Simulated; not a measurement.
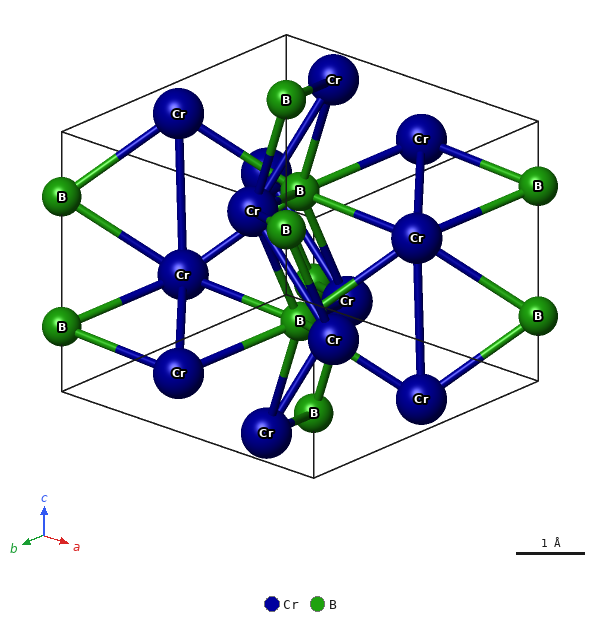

Figure 1. The input geometry (ball-and-stick view of the cell 2 times as large as that of the calculation, set on its symmetry axes, seen at an oblique angle). An atom can appear more than once, as a periodic image.

Cr$_{2}$B: geometry relaxation (part 1 of 2)

- system: Cr$_{2}$B (I4/mcm, 6 atoms in the cell)
- method: DFT revPBE + D4, scalar-relativistic, plane waves, PAW, spin-polarised

The structure derives from an entry of the Crystallography Open Database. It belongs to a series of runs on one base structure; here: volume × 0.98.

### The input
```yaml
crystal:
  lattice:
    - [-2.5184317898, 2.5184317898, 2.1009570432]
    - [2.5184317898, -2.5184317898, 2.1009570432]
    - [2.5184302937, 2.5184302937, -2.1009570432]
  atoms:
    - { symbol: Cr, position: [0.6653507458, 0.1653507458, 0.8307014915], spin: 0.05 }
    - { symbol: Cr, position: [0.165350436, 0.334649564, 0.5], spin: -0.05 }
    - { symbol: Cr, position: [0.3346492542, 0.8346492542, 0.1692985085], spin: 0.05 }
    - { symbol: Cr, position: [0.834649564, 0.665350436, 0.5], spin: -0.05 }
    - { symbol: B, position: [0.25, 0.25, 0.0] }
    - { symbol: B, position: [0.75, 0.75, 0.0] }
basis:
  ecutwfc: 420
  ecutrho_ratio: 4
kpoints:
  mp_grid: { grid: [8, 8, 8] }
hamiltonian:
  xc: revpbe
  dispersion: d4
scf:
  occupations: { method: gaussian, width: 0.05 }
output:
  forces: true
  stress: true
  eigenvalues: true
  populations: true
magnetization:
  spin_polarized: true
relax:
  f_tol: 0.01
  max_steps: 40
  cell: { stress_tol: 0.1, fix: [volume] }
```

Run as:
```bash
dft run input.yaml --threads 4 --pin off --max-ram 8192MiB --backend cpu --events-out ev --progress --plain --runs-dir out
```

### Log
```
Engine: dft, aarch64-unknown-linux-gnu
Pseudopotentials: kind: paw
Pseudopotential: Cr, paw, valence charge 14, recommended cutoff 420 eV (normal), Cr.paw
Pseudopotential: B, paw, valence charge 3, recommended cutoff 420 eV (normal), B.paw
Functional definition: revPBE
  parameter kappa = 1.245
  parameter beta = 0.06672455060314922
  exchange = pbe_x(kappa = kappa, mu = beta*pi^2/3)
  correlation = pbe_c(beta = beta)
Crystal: 6 atoms, lattice volume = 53.301 Å³
Basis set: ecut = 420 eV, 1011 PW (Γ), exchange–correlation on 60×60×60 points (8 copies of the dense FFT grid, shifted against one another)
Bands: 38, of which v1, the nominal top of the filled ones, is band 31 counted from 1 (30 counted from 0)
Symmetry: 8 space group operations
Space group: Fmmm (ITA 69), of the structure as read, at distance tolerance 3.8e-5 Å
Magnetic group: BNS 140.544 (UNI 1204), of the structure as read, at distance tolerance 3.8e-5 Å
k-points: 95 of 512
Non-local potential: Cr, projectors of the file, l = 0: 3, l = 1: 2, l = 2: 3, l = 3: 1
Non-local potential: B, projectors of the file, l = 0: 2, l = 1: 2, l = 2: 1
PAW form: soft (Blöchl's): semilocal exchange-correlation on the pseudo side does not see the compensation charge
PAW frozen core: Cr, regenerated for the run's functional, and the local potential with it (the file was generated under x = pbe(κ = 0.804, μ = 0.2195149727645171), c = pbe(β = 0.06672455060314922))
PAW frozen core: B, regenerated for the run's functional, and the local potential with it (the file was generated under x = pbe(κ = 0.804, μ = 0.2195149727645171), c = pbe(β = 0.06672455060314922))
PAW one-centre angular grid: Cr, 590 points (default); XC on 64 Gauss nodes
PAW one-centre angular grid: B, 110 points (default); XC on 64 Gauss nodes
Initial density: superposition of atomic densities (chi_scale 0.1, normalization cell)
Starting moments: Σ|m| = 0.2 μB on 4 of 6 sites
Starting magnetic order: altermagnet, d-wave, planar spin-momentum locking; spin-degenerate planes through Γ normal to [0 1 1], [1 0 1] of the run's lattice
Initial wavefunctions: pseudopotential atomic-orbital guess
Functional: x = revpbe(κ = 1.245, μ = 0.2195149727645171), c = pbe(β = 0.06672455060314922)
SCF iter   1: F=—  HF=-13860.530381 eV  |F-HF|=—  |Δ(HF+E_count)|=         —  Δρ=1.50e-1 (↑1.50e-1 ↓1.50e-1)  dr2=5.08e1  dr2_m=1.10e-3  M=0.000 μB ∫|m|=0.114 μB  β_m=0.30  ethr=3.10e-3  ⟨swp⟩=5.2  Hψ=24295  notcnv=0
Mixer restart at iter 1: flushing history
preconditioner: auto → Kerker (q_TF=auto, 2.798 Å⁻¹)  [metal: Δε(μ)=0.009 eV  Ē_g=6.527 eV  σ=0.050 eV  W_gap=0.10  n_scr=16 (ndim 8)  ℏωp=27.9 eV  f_vac=0.000  D(μ)=6.28/eV (n_scr^D=70)]
spin=Collinear: Kerker preconditioning applied to the charge; magnetization (m = ρ↑ − ρ↓) channel mixes plain (no charge-response kernel on spin).
SCF iter   2: F=—  HF=-13848.233109 eV  |F-HF|=—  |Δ(HF+E_count)|=    1.23e1  Δρ=7.06e-2 (↑7.06e-2 ↓7.06e-2)  dr2=1.23e1  dr2_m=5.59e-4  M=0.000 μB ∫|m|=0.107 μB  β_m=0.42  ethr=3.10e-3  ⟨swp⟩=3.0  Hψ=16761  notcnv=0  defer=294
SCF iter   3: F=—  HF=-13843.914225 eV  |F-HF|=—  |Δ(HF+E_count)|=    4.32e0  Δρ=1.84e-2 (↑1.84e-2 ↓1.84e-2)  dr2=2.99e-1  dr2_m=2.21e-4  M=0.000 μB ∫|m|=0.091 μB  β_m=0.68  ethr=3.10e-3  ⟨swp⟩=2.5  Hψ=14776  notcnv=0  defer=300
SCF iter   4: F=—  HF=-13844.358478 eV  |F-HF|=—  |Δ(HF+E_count)|=         —  Δρ=4.22e-3 (↑4.22e-3 ↓4.18e-3)  dr2=2.67e-2  dr2_m=6.48e-4  M=0.000 μB ∫|m|=0.033 μB  β_m=0.68  ethr=4.82e-4  ⟨swp⟩=3.0  Hψ=15327  notcnv=0  defer=290
Mixer restart at iter 4: flushing history
SCF iter   5: F=—  HF=-13844.350126 eV  |F-HF|=—  |Δ(HF+E_count)|=   8.35e-3  Δρ=4.39e-3 (↑4.37e-3 ↓4.39e-3)  dr2=2.61e-2  dr2_m=1.93e-4  M=0.000 μB ∫|m|=0.020 μB  β_m=0.62  ethr=4.30e-5  ⟨swp⟩=2.1  Hψ=14121  notcnv=0  defer=290
SCF iter   6: F=—  HF=-13844.354488 eV  |F-HF|=—  |Δ(HF+E_count)|=   4.36e-3  Δρ=1.30e-3 (↑1.30e-3 ↓1.28e-3)  dr2=1.45e-3  dr2_m=1.18e-4  M=0.000 μB ∫|m|=0.015 μB  β_m=0.81  ethr=4.20e-5  ⟨swp⟩=2.0  Hψ=10886  notcnv=0  defer=290
SCF iter   7: F=—  HF=-13844.355350 eV  |F-HF|=—  |Δ(HF+E_count)|=   8.62e-4  Δρ=2.17e-4 (↑1.56e-4 ↓2.17e-4)  dr2=3.91e-5  dr2_m=6.44e-6  M=0.000 μB ∫|m|=0.004 μB  β_m=0.91  ethr=2.34e-6  ⟨swp⟩=2.0  Hψ=9893  notcnv=0  defer=290
SCF iter   8: F=—  HF=-13844.355461 eV  |F-HF|=—  |Δ(HF+E_count)|=   1.11e-4  Δρ=1.83e-4 (↑1.83e-4 ↓1.03e-4)  dr2=3.58e-5  dr2_m=1.82e-6  M=0.000 μB ∫|m|=0.002 μB  β_m=0.92  ethr=6.30e-8  ⟨swp⟩=2.0  Hψ=13142  notcnv=0  defer=290
SCF iter   9: F=—  HF=-13844.355461 eV  |F-HF|=—  |Δ(HF+E_count)|=   6.54e-7  Δρ=1.22e-4 (↑6.66e-5 ↓1.22e-4)  dr2=1.66e-5  dr2_m=5.22e-7  M=-0.000 μB ∫|m|=0.001 μB  β_m=0.80  ethr=5.77e-8  ⟨swp⟩=2.6  Hψ=12765  notcnv=0  defer=290
SCF iter  10: F=—  HF=-13844.355460 eV  |F-HF|=—  |Δ(HF+E_count)|=   6.63e-7  Δρ=1.71e-5 (↑5.99e-6 ↓1.71e-5)  dr2=1.80e-7  dr2_m=3.76e-8  M=-0.000 μB ∫|m|=0.000 μB  β_m=0.90  ethr=2.68e-8  ⟨swp⟩=2.0  Hψ=9748  notcnv=0  defer=290
SCF iter  11: F=—  HF=-13844.355460 eV  |F-HF|=—  |Δ(HF+E_count)|=   3.11e-8  Δρ=3.03e-6 (↑1.69e-6 ↓3.03e-6)  dr2=4.21e-9  dr2_m=1.61e-9  M=-0.000 μB ∫|m|=0.000 μB  β_m=0.95  ethr=2.90e-10  ⟨swp⟩=2.0  Hψ=9809  notcnv=0  defer=290
SCF iter  12: F=—  HF=-13844.355460 eV  |F-HF|=—  |Δ(HF+E_count)|=  2.84e-10  Δρ=1.02e-6 (↑1.02e-6 ↓7.19e-7)  dr2=1.78e-9  dr2_m=1.35e-11  M=-0.000 μB ∫|m|=0.000 μB  β_m=0.97  ethr=6.79e-12  ⟨swp⟩=2.5  Hψ=12751  notcnv=0  defer=290
SCF iter  13: F=-13844.355460 eV  HF=-13844.355460 eV  |F-HF|=2.27e-9  |Δ(HF+E_count)|=  3.46e-10  Δρ=8.97e-7 (↑8.97e-7 ↓8.27e-7)  dr2=2.26e-9  dr2_m=6.31e-13  M=-0.000 μB ∫|m|=0.000 μB  ethr=2.87e-12  ⟨swp⟩=7.0  Hψ=22601  notcnv=0
WARN: the starting moments were not kept: the SCF closed with an absolute magnetisation of 2.1e-6 μB, where they sum to 0.2 μB in size (4 sites). That is at most 0.1 of that sum. Measured as dr2_m measures the in/out step, that magnetisation stands 1.1e-12 eV from none, at or under the dr2_threshold of 1.0e-7 eV: it is no larger than a step whose dr2_m would equal this threshold. The system may hold no moment; this SCF shows only that its start led to no more than that. To try another start: raise the starting moments (crystal.atoms[].spin, magnetization.per_species, magnetization.initial_magnetization, or on a non-collinear deck that types none of these the spinor_matrix: blocks that start its atoms; where the total moment is fixed, keep their sum and leave initial_magnetization as it is; typed ones take the place of any that the run laid by itself, positive ones on a crystal's lanthanoids without a Hubbard term where scf.initial_density.shell_occupations: [] is typed) or, if the notice of its spin-set hold's release reads "site moments contracting" or "site moments show no strong build", lengthen the hold (scf.mixing.spin_hold: { on: { confirm: 4 } }). Each may lead to a state that holds a moment. A second SCF, from the converged charge density, with the starting moments and any scf.initial_density.shell_occupations laid on it anew, would have followed, and was not run: the deck does not ask for one (magnetization.retry_lost_moments is false, the default). To let it run, set magnetization.retry_lost_moments: true and run the deck again, where that key's refused combinations let it; where memory then withholds it, that run's warning says so.
SCF 1 converged in 13 iterations: F = -13844.355460 eV  dr2 = 2.26e-9
  greatest PAW one-centre occupation: 1.000 electrons in one spin orbital (limit 2), on the Cr atom at site 3 (counted from 0), in its partial waves of l = 0
relax step   1: F+E_penalty+E_count = -13844.35546016 eV  Δ(F+E_penalty+E_count) = +0.000e0 eV  max|allowed force component| = 2.942e-2 eV/Å  Δτ_max = 0.0000 Å  P = +6.617 GPa  Ω = 53.301 Å³  fix = [volume]  reactions: volume +6.617 GPa  (13 SCF iters, dr2 threshold 1.00e-7 eV, accepted)
Initial density: handed on by an earlier stage of this run
Starting moments: Σ|m| = 0.2 μB on 4 of 6 sites; this step starts from the density that it was given
Initial wavefunctions: those handed on with the density
iter 1 solved again at ethr=4.41e-8 eV; its pass at ethr=3.10e-3 eV (dr2=2.74e-5 eV) is discarded
SCF iter   1: F=—  HF=-13844.355589 eV  |F-HF|=—  |Δ(HF+E_count)|=         —  Δρ=1.38e-4 (↑1.38e-4 ↓1.38e-4)  dr2=2.70e-5  dr2_m=4.40e-8  M=-0.000 μB ∫|m|=0.000 μB  β_m=0.65  ethr=4.41e-8  ⟨swp⟩=2.0  Hψ=27587  notcnv=0
preconditioner: auto → Kerker (q_TF=auto, 2.123 Å⁻¹)  [metal: Δε(μ)=0.008 eV  Ē_g=4.790 eV  σ=0.050 eV  W_gap=0.09  n_scr=12 (ndim 8)  ℏωp=27.9 eV  f_vac=0.000  D(μ)=5.33/eV (n_scr^D=70)]
spin=Collinear: Kerker preconditioning applied to the charge; magnetization (m = ρ↑ − ρ↓) channel mixes plain (no charge-response kernel on spin).
SCF iter   2: F=—  HF=-13844.355583 eV  |F-HF|=—  |Δ(HF+E_count)|=   5.79e-6  Δρ=4.96e-5 (↑4.96e-5 ↓4.96e-5)  dr2=2.73e-6  dr2_m=5.98e-9  M=-0.000 μB ∫|m|=0.000 μB  β_m=0.54  ethr=4.35e-8  ⟨swp⟩=2.1  Hψ=11591  notcnv=0
SCF iter   3: F=—  HF=-13844.355584 eV  |F-HF|=—  |Δ(HF+E_count)|=   3.68e-7  Δρ=2.12e-5 (↑2.12e-5 ↓2.12e-5)  dr2=5.94e-7  dr2_m=9.77e-10  M=-0.000 μB ∫|m|=0.000 μB  β_m=0.58  ethr=4.40e-9  ⟨swp⟩=2.8  Hψ=12956  notcnv=0
SCF iter   4: F=—  HF=-13844.355584 eV  |F-HF|=—  |Δ(HF+E_count)|=   4.22e-8  Δρ=7.32e-6 (↑7.32e-6 ↓7.32e-6)  dr2=6.85e-8  dr2_m=1.98e-11  M=-0.000 μB ∫|m|=0.000 μB  β_m=0.67  ethr=9.58e-10  ⟨swp⟩=2.0  Hψ=10103  notcnv=0
SCF iter   5: F=—  HF=-13844.355584 eV  |F-HF|=—  |Δ(HF+E_count)|=   6.16e-8  Δρ=1.26e-6 (↑1.26e-6 ↓1.26e-6)  dr2=2.54e-9  dr2_m=1.16e-12  M=-0.000 μB ∫|m|=0.000 μB  β_m=0.79  ethr=1.11e-10  ⟨swp⟩=2.0  Hψ=9878  notcnv=0
SCF iter   6: F=-13844.355584 eV  HF=-13844.355584 eV  |F-HF|=1.16e-9  |Δ(HF+E_count)|=   2.08e-9  Δρ=7.34e-7 (↑7.34e-7 ↓7.33e-7)  dr2=1.14e-9  dr2_m=3.56e-14  M=-0.000 μB ∫|m|=0.000 μB  ethr=4.10e-12  ⟨swp⟩=1.1  Hψ=18130  notcnv=0
the starting moments were not kept: the SCF closed with an absolute magnetisation of 1.3e-7 μB, where they sum to 0.2 μB in size (4 sites). That is at most 0.1 of that sum. Measured as dr2_m measures the in/out step, that magnetisation stands 1.9e-15 eV from none, at or under the dr2_threshold of 5.4e-8 eV: it is no larger than a step whose dr2_m would equal this threshold.
SCF 2 converged in 6 iterations: F = -13844.355584 eV  dr2 = 1.14e-9
relax step   2: F+E_penalty+E_count = -13844.35558374 eV  Δ(F+E_penalty+E_count) = -1.236e-4 eV  max|allowed force component| = 1.688e-2 eV/Å  Δτ_max = 0.0009 Å  P = +6.594 GPa  Ω = 53.301 Å³  energy of the carried Pulay correction = +4.022e-17 eV  fix = [volume]  reactions: volume +6.594 GPa  (6 SCF iters, dr2 threshold 5.41e-8 eV, accepted)
iter 1 solved again at ethr=6.83e-8 eV; its pass at ethr=3.10e-3 eV (dr2=4.23e-5 eV) is discarded
SCF iter   1: F=—  HF=-13844.355653 eV  |F-HF|=—  |Δ(HF+E_count)|=         —  Δρ=1.84e-4 (↑1.84e-4 ↓1.84e-4)  dr2=4.17e-5  dr2_m=8.56e-8  M=0.000 μB ∫|m|=0.000 μB  β_m=0.65  ethr=6.83e-8  ⟨swp⟩=2.0  Hψ=26771  notcnv=0
preconditioner: auto → Kerker (q_TF=auto, 2.123 Å⁻¹)  [metal: Δε(μ)=0.009 eV  Ē_g=4.790 eV  σ=0.050 eV  W_gap=0.11  n_scr=12 (ndim 8)  ℏωp=27.9 eV  f_vac=0.000  D(μ)=5.28/eV (n_scr^D=70)]
spin=Collinear: Kerker preconditioning applied to the charge; magnetization (m = ρ↑ − ρ↓) channel mixes plain (no charge-response kernel on spin).
SCF iter   2: F=—  HF=-13844.355646 eV  |F-HF|=—  |Δ(HF+E_count)|=   7.51e-6  Δρ=6.38e-5 (↑6.38e-5 ↓6.38e-5)  dr2=4.24e-6  dr2_m=1.16e-8  M=0.000 μB ∫|m|=0.000 μB  β_m=0.55  ethr=6.73e-8  ⟨swp⟩=2.0  Hψ=11825  notcnv=0
SCF iter   3: F=—  HF=-13844.355646 eV  |F-HF|=—  |Δ(HF+E_count)|=   6.29e-7  Δρ=2.62e-5 (↑2.62e-5 ↓2.62e-5)  dr2=8.58e-7  dr2_m=1.32e-9  M=0.000 μB ∫|m|=0.000 μB  β_m=0.59  ethr=6.84e-9  ⟨swp⟩=2.8  Hψ=12919  notcnv=0
SCF iter   4: F=—  HF=-13844.355646 eV  |F-HF|=—  |Δ(HF+E_count)|=   3.96e-8  Δρ=9.51e-6 (↑9.51e-6 ↓9.51e-6)  dr2=1.15e-7  dr2_m=3.21e-11  M=0.000 μB ∫|m|=0.000 μB  β_m=0.65  ethr=1.38e-9  ⟨swp⟩=2.0  Hψ=10044  notcnv=0
SCF iter   5: F=—  HF=-13844.355647 eV  |F-HF|=—  |Δ(HF+E_count)|=   5.96e-8  Δρ=1.55e-6 (↑1.55e-6 ↓1.55e-6)  dr2=3.47e-9  dr2_m=3.10e-12  M=0.000 μB ∫|m|=0.000 μB  β_m=0.80  ethr=1.85e-10  ⟨swp⟩=2.1  Hψ=10297  notcnv=0
SCF iter   6: F=-13844.355647 eV  HF=-13844.355647 eV  |F-HF|=1.73e-9  |Δ(HF+E_count)|=   2.22e-9  Δρ=8.51e-7 (↑8.47e-7 ↓8.51e-7)  dr2=1.75e-9  dr2_m=4.18e-14  M=0.000 μB ∫|m|=0.000 μB  ethr=5.59e-12  ⟨swp⟩=1.8  Hψ=19224  notcnv=0
the starting moments were not kept: the SCF closed with an absolute magnetisation of 2.5e-7 μB, where they sum to 0.2 μB in size (4 sites). That is at most 0.1 of that sum. Measured as dr2_m measures the in/out step, that magnetisation stands 8.4e-15 eV from none, at or under the dr2_threshold of 1.8e-8 eV: it is no larger than a step whose dr2_m would equal this threshold.
SCF 3 converged in 6 iterations: F = -13844.355647 eV  dr2 = 1.75e-9
relax step   3: F+E_penalty+E_count = -13844.35564654 eV  Δ(F+E_penalty+E_count) = -6.281e-5 eV  max|allowed force component| = 3.355e-4 eV/Å  Δτ_max = 0.0013 Å  P = +6.564 GPa  Ω = 53.301 Å³  energy of the carried Pulay correction = -1.006e-17 eV  fix = [volume]  reactions: volume +6.564 GPa  (6 SCF iters, dr2 threshold 1.78e-8 eV, accepted)
Initial wavefunctions: pseudopotential atomic-orbital guess (no wavefunctions were taken with the density)
iter 1 solved again at ethr=8.68e-8 eV; its pass at ethr=3.10e-3 eV (dr2=5.38e-5 eV) is discarded
```

Cost: the run behind this (6 atoms in its input) took 33 s of wall time on 4 threads of Arm Neoverse V1, with a peak memory of 0.62 GiB. The host was shared, and the program was a development build.
